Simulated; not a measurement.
# EuAgAs: which moments are parallel?

EuAgAs (space group P6₃/mmc, No. 194). Collinear spins, PBEsol+U. Red arrows stand for moments up, blue ones for moments down; the arrows' direction in space is only a way to draw them. Other atoms are drawn small. Thin lines mark a cell that repeats in the calculation.

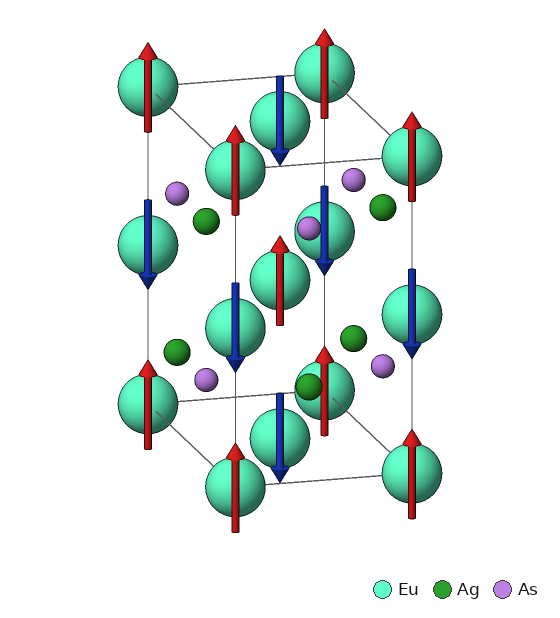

The Eu atoms carry 6.94 μB each, as the program attributes them to the atoms. Counted once each, as many moments point up as down, so the order is antiferromagnetic; the picture shows some atoms more than once. Seen from any one Eu atom, both Eu at 4.05 Å are antiparallel; of the 6 Eu at 4.52 Å, 2 are parallel and 4 antiparallel; of the 12 Eu at 6.07 Å, 8 are parallel and 4 antiparallel. Whether this order is the lowest in energy takes runs of other orders to tell.

Cost of the run (SCF, PBEsol+U, spin-polarised, EuAgAs, 12 atoms, k-mesh 10×5×6, cutoff 420 eV): 5.4 min of wall time on 4 threads of Arm Neoverse V2, shared host.
